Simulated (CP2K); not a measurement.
# C3HN (cyanoacetylene) at B3LYP/6-31G(d) (spherical functions)

Wanted: the energy of C3HN (cyanoacetylene). 

The results are computed with CP2K 2026.2.

2 further runs of the same task are left out: 2 that didn't finish.

**The experiment to reproduce.**

From NIST CCCBDB, for the gas: dipole moment 3.72 D.

How close the calculation comes is told below.

**1. The structure to begin with**

The species is C3HN (5 atoms), meant as a singlet with charge 0. As SMILES, `C#CC#N`. The shape is that of a PBE0-D4/def2-TZVP optimisation.

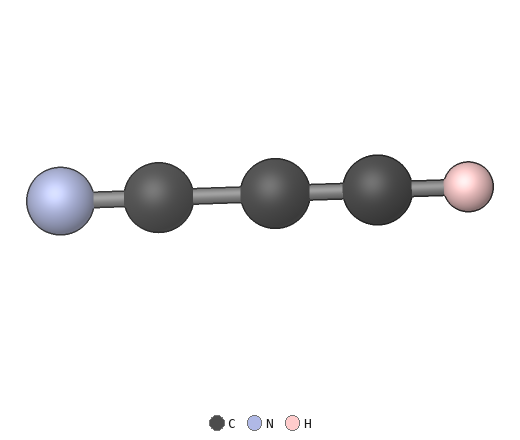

Viewed from a chosen angle; carbon dark grey, nitrogen light blue, hydrogen pink.

**2. A single-point energy at B3LYP/6-31G(d) (spherical functions)**

qs.inp

```
&GLOBAL
  PROJECT_NAME qs
  RUN_TYPE ENERGY
  PRINT_LEVEL MEDIUM
&END GLOBAL
&FORCE_EVAL
  METHOD QUICKSTEP
  &DFT
    BASIS_SET_FILE_NAME ./6_31gs.basis
    POTENTIAL_FILE_NAME POTENTIAL
    &QS
      METHOD GAPW
      EPS_DEFAULT 1.0E-10
    &END QS
    &MGRID
      CUTOFF 280
      REL_CUTOFF 50
      NGRIDS 4
    &END MGRID
    &POISSON
      PERIODIC NONE
      POISSON_SOLVER WAVELET
    &END POISSON
    &SCF
      SCF_GUESS ATOMIC
      EPS_SCF 1.0E-07
      MAX_SCF 150
      ADDED_MOS 5
      &DIAGONALIZATION
        ALGORITHM STANDARD
      &END DIAGONALIZATION
      &MIXING
        METHOD DIRECT_P_MIXING
        ALPHA 0.4
      &END MIXING
    &END SCF
    &XC
      &XC_FUNCTIONAL
        &HYB_GGA_XC_B3LYP
        &END HYB_GGA_XC_B3LYP
      &END XC_FUNCTIONAL
      &HF
        FRACTION 0.2
        &SCREENING
          EPS_SCHWARZ 1.0E-10
        &END SCREENING
        &MEMORY
          MAX_MEMORY 1050
        &END MEMORY
      &END HF
    &END XC
    &PRINT
      &MOMENTS
        PERIODIC F
        REFERENCE COM
        MAX_MOMENT 1
      &END MOMENTS
      &MO ON
        ENERGIES T
        OCCUPATION_NUMBERS T
        NDIGITS 6
        &EACH
          QS_SCF 0
        &END EACH
        ADD_LAST NUMERIC
      &END MO
      &LOWDIN ON
      &END LOWDIN
      &HIRSHFELD OFF
      &END HIRSHFELD
    &END PRINT
  &END DFT
  &SUBSYS
    &CELL
      ABC 14.7 14.7 14.7
      PERIODIC NONE
    &END CELL
    &COORD
      C      7.196950     8.660450     7.512450
      C      7.334450     7.476350     7.365750
      C      7.492250     6.126850     7.198650
      N      7.625850     4.989050     7.058050
      H      7.074150     9.710950     7.641950
    &END COORD
    &KIND C
      BASIS_SET 6-31Gs
      POTENTIAL ALL
      LEBEDEV_GRID 194
      RADIAL_GRID 100
    &END KIND
    &KIND N
      BASIS_SET 6-31Gs
      POTENTIAL ALL
      LEBEDEV_GRID 194
      RADIAL_GRID 100
    &END KIND
    &KIND H
      BASIS_SET 6-31Gs
      POTENTIAL ALL
      LEBEDEV_GRID 194
      RADIAL_GRID 100
    &END KIND
  &END SUBSYS
&END FORCE_EVAL
```

On the command line:

```bash
$ OMP_NUM_THREADS=1 cp2k.psmp qs.inp > qs.out
```

What it wrote:

```text
CP2K| version string:                                       CP2K version 2026.2
 CP2K| Input file name                                                    qs.inp

 GLOBAL| Basis set file name                                      ./6_31gs.basis
 GLOBAL| Potential file name                                           POTENTIAL
 GLOBAL| Coordinate file name                                      __STD_INPUT__
 GLOBAL| Method name                                                        CP2K
 GLOBAL| Project name                                                         qs
 GLOBAL| Run type                                                         ENERGY
 GLOBAL| FFT library                                                       FFTW3
 GLOBAL| Diagonalization library                                       ScaLAPACK
 GLOBAL| Global print level                                               MEDIUM
 GLOBAL| Total number of message passing processes                             1
 GLOBAL| Number of threads for this process                                    1
 GLOBAL| CPU model name                                                  UNKNOWN

 CELL| Volume [angstrom^3]:                                          3176.523000
 CELL| Vector a [angstrom]:      14.700     0.000     0.000   |a| =    14.700000
 CELL| Vector b [angstrom]:       0.000    14.700     0.000   |b| =    14.700000
 CELL| Vector c [angstrom]:       0.000     0.000    14.700   |c| =    14.700000
 CELL| Angle (b,c), alpha [degree]:                                    90.000000
 CELL| Angle (a,c), beta  [degree]:                                    90.000000
 CELL| Angle (a,b), gamma [degree]:                                    90.000000
 CELL| Numerically orthorhombic:                                             YES
 CELL| Periodicity                                                          NONE

 GENERATE|  Preliminary Number of Bonds generated:                             0
 GENERATE|  Achieved consistency in connectivity generation.

 DFT| Spin restricted Kohn-Sham (RKS) calculation                            RKS
 DFT| Multiplicity                                                             1
 DFT| Number of spin states                                                    1
 DFT| Charge                                                                   0
 DFT| Self-interaction correction (SIC)                                       NO
 DFT| Cutoffs: density                                              1.000000E-10
 DFT|          gradient                                             1.000000E-10
 DFT|          tau                                                  1.000000E-10
 DFT|          cutoff_smoothing_range                               0.000000E+00
 DFT| XC density smoothing                                                  NONE
 DFT| XC derivatives                                                          PW

 FUNCTIONAL| HYB_GGA_XC_B3LYP:
 FUNCTIONAL| {scale=1.000, spin-unpolarized}

 QS| Method:                                                                GAPW
 QS| Density plane wave grid type                        NON-SPHERICAL FULLSPACE
 QS| Number of grid levels:                                                    4
 QS| Density cutoff [a.u.]:                                                140.0
 QS| Multi grid cutoff [a.u.]: 1) grid level                               140.0
 QS|                           2) grid level                                46.7
 QS|                           3) grid level                                15.6
 QS|                           4) grid level                                 5.2
 QS| Grid level progression factor:                                          3.0
 QS| Relative density cutoff [a.u.]:                                        25.0
 QS| Interaction thresholds: eps_pgf_orb:                                1.0E-05
 QS|                         eps_filter_matrix:                          0.0E+00
 QS|                         eps_core_charge:                            1.0E-12
 QS|                         eps_rho_gspace:                             1.0E-10
 QS|                         eps_rho_rspace:                             1.0E-10
 QS|                         eps_gvg_rspace:                             1.0E-05
 QS|                         eps_ppl:                                    1.0E-02
 QS|                         eps_ppnl:                                   1.0E-07
 QS| GAPW|      One center basis from orbital basis primitives
 QS| GAPW|                   eps_fit:                                    1.0E-04
 QS| GAPW|                   eps_iso:                                    1.0E-12
 QS| GAPW|                   eps_svd:                                    1.0E-08
 QS| GAPW|                   eps_cpc:                                    1.0E-10
 QS| GAPW|   atom-r-grid: quadrature:                                     GC_LOG
 QS| GAPW|      atom-s-grid:  max l :                                          4
 QS| GAPW|      max_l_rho0 :                                                   2

 ATOMIC KIND INFORMATION

  1. Atomic kind: C                                     Number of atoms:       3

     Orbital Basis Set                                                    6-31Gs

       Number of orbital shell sets:                                           4
       Number of orbital shells:                                               6
       Number of primitive Cartesian functions:                               11
[... 180 lines left out ...]
  Step     Update method      Time    Convergence         Total energy    Change
[... 2 lines left out ...]
     1 P_Mix/Diag. 0.40E+00    4.7     0.74962217      -170.3241680540 -1.70E+02
     2 P_Mix/Diag. 0.40E+00    3.1     0.41990698      -169.9798954888  3.44E-01
     3 P_Mix/Diag. 0.40E+00    3.0     0.21709175      -169.7974526752  1.82E-01
     4 P_Mix/Diag. 0.40E+00    2.9     0.13601682      -169.6987100015  9.87E-02
     5 P_Mix/Diag. 0.40E+00    3.0     0.07065067      -169.6435589468  5.52E-02
     6 DIIS/Diag.  0.14E-01    3.0     0.04806400      -169.6119743502  3.16E-02
     7 DIIS/Diag.  0.24E-02    3.0     0.00057692      -169.5667456052  4.52E-02
     8 DIIS/Diag.  0.25E-02    3.0     0.00311104      -169.5667472420 -1.64E-06
     9 DIIS/Diag.  0.97E-03    3.0     0.00078674      -169.5667518284 -4.59E-06
    10 DIIS/Diag.  0.52E-03    3.0     0.00031406      -169.5667521916 -3.63E-07
    11 DIIS/Diag.  0.22E-03    3.0     0.00007162      -169.5667522757 -8.41E-08
    12 DIIS/Diag.  0.91E-04    3.1     0.00002570      -169.5667522916 -1.59E-08
    13 DIIS/Diag.  0.89E-05    3.0     0.00000392      -169.5667522948 -3.17E-09
    14 DIIS/Diag.  0.46E-05    3.0     0.00000206      -169.5667522948 -1.94E-11
    15 DIIS/Diag.  0.43E-06    3.0     0.00000017      -169.5667522948 -1.92E-11
    16 DIIS/Diag.  0.49E-07    3.0     0.00000003      -169.5667522948 -1.42E-13

  *** SCF run converged in    16 steps ***

  Electronic density on regular grids:        -18.7108161965        7.2891838035
  Core density on regular grids:               26.0000000000        0.0000000000
  Hard and soft densities (Lebedev):          -41.7648400140      -34.4756560279
  Total Rho_soft + Rho1_hard - Rho1_soft      -26.0000001826
  Total charge density (r-space):              -0.0000001826
  Total Rho_soft + Rho0_soft (g-space):        -0.0000010176

  Overlap energy of the core charge distribution:               0.00009912020128
  Self energy of the core charge distribution:               -136.54829055920760
  Core Hamiltonian energy:                                    -29.14947649943336
  Hartree energy:                                              52.98775465615063
  Exchange-correlation energy:                                 -6.92417349097283
  Hartree-Fock Exchange energy:                                -4.47914029829872

  GAPW| Exc from hard and soft atomic rho1:                   -12.03348129419207
  GAPW| local Eh = 1 center integrals:                        -33.42004392909620

  Total energy:                                              -169.56675229484890

 MO| EIGENVALUES AND OCCUPATION NUMBERS
 MO|
 MO|  Index      Eigenvalue [a.u.]        Eigenvalue [eV]             Occupation
 MO|      1             -14.362242            -390.816475               2.000000
 MO|      2             -10.255730            -279.072607               2.000000
 MO|      3             -10.244308            -278.761806               2.000000
[... 14 lines of this table left out ...]
 MO|     18               0.149858               4.077847               0.000000
 MO| Sum:                                                              26.000000
 MO| E(Fermi):           -0.310117 a.u.         -8.438714 eV
 MO| Band gap:            0.258819 a.u.          7.042830 eV

 !-----------------------------------------------------------------------------!
                     Mulliken Population Analysis

 #  Atom  Element  Kind  Atomic population                           Net charge
       1     C        1          6.561110                             -0.561110
       2     C        1          5.348310                              0.651690
       3     C        1          6.070361                             -0.070361
       4     N        2          7.260370                             -0.260370
       5     H        3          0.759849                              0.240151
 # Total charge                             26.000000                  0.000000

 !-----------------------------------------------------------------------------!

 LOWDIN POPULATION ANALYSIS

 #  Atom  Element  Kind  Atomic population                           Net charge
       1     C        1          6.087122                             -0.087122
       2     C        1          6.039393                             -0.039393
       3     C        1          6.010036                             -0.010036
       4     N        2          7.047851                             -0.047851
       5     H        3          0.815598                              0.184402
 # Total charge                             26.000000                  0.000000

 ELECTRIC/MAGNETIC MOMENTS
  Reference Point [Bohr]             14.01051227     12.84837449     13.76093675
  Charges
    Electronic=    -26.00000000    Core=    26.00000000    Total=     0.00000000
  Dipoles are based on the traditional operator.
  Dipole moment [Debye]
    X= -0.4396869E+00 Y=  0.3755152E+01 Z=  0.4639992E+00  Total=      3.8091715

 ENERGY| Total FORCE_EVAL ( QS ) energy [hartree]           -169.566752294848897

 MEMORY| Estimated peak process memory [MiB]                                1201

 -------------------------------------------------------------------------------
 ----                             MULTIGRID INFO                            ----
 -------------------------------------------------------------------------------
 count for grid        1:           4289          cutoff [a.u.]          140.00
 count for grid        2:            597          cutoff [a.u.]           46.67
 count for grid        3:            131          cutoff [a.u.]           15.56
 count for grid        4:             12          cutoff [a.u.]            5.19
 total gridlevel count  :           5029

 -------------------------------------------------------------------------------
 -                                                                             -
 -                                T I M I N G                                  -
 -                                                                             -
 -------------------------------------------------------------------------------
 SUBROUTINE                       CALLS  ASD         SELF TIME        TOTAL TIME
                                MAXIMUM       AVERAGE  MAXIMUM  AVERAGE  MAXIMUM
 CP2K                                 1  1.0    0.120    0.120   51.175   51.175
 qs_energies                          1  2.0    0.000    0.000   50.178   50.178
 scf_env_do_scf                       1  3.0    0.000    0.000   49.787   49.787
 scf_env_do_scf_inner_loop           16  4.0    0.001    0.001   49.787   49.787
 qs_ks_update_qs_env                 16  5.0    0.000    0.000   45.106   45.106
 rebuild_ks_matrix                   16  6.0    0.000    0.000   45.105   45.105
 qs_ks_build_kohn_sham_matrix        16  7.0    0.002    0.002   45.105   45.105
 fft_wrap_pw1pw2                    325 10.1    0.005    0.005   27.501   27.501
 fft_wrap_pw1pw2_140                226 11.4    3.761    3.761   26.670   26.670
 qs_vxc_create                       16  8.0    0.000    0.000   20.051   20.051
 xc_vxc_pw_create                    16  9.0    0.256    0.256   20.051   20.051
 fft3d_s                            326 12.1   13.124   13.124   13.132   13.132
 pw_poisson_solve                    16  8.0    0.813    0.813   12.885   12.885
 xc_pw_derive                        96 11.0    0.001    0.001   12.088   12.088
 xc_rho_set_and_dset_create          16 10.0    0.182    0.182   10.936   10.936
 -------------------------------------------------------------------------------

 -------------------------------------------------------------------------------
```

It took 52 s on 1 thread of Arm Neoverse V1, shared host; peak memory 1.3 GiB.

**3. Outcome**

At B3LYP/6-31G* (spherical functions):

| quantity | value |
| --- | --- |
| total energy | -169.56675 Eh |
| dipole moment | 3.81 D |
| HOMO energy | -8.44 eV |
| LUMO energy | -1.40 eV |
| HOMO–LUMO gap | 7.04 eV |

In words: The measured dipole moment is 3.72 D (NIST CCCBDB); the computed value is 0.09 D (2.4 %) too high.
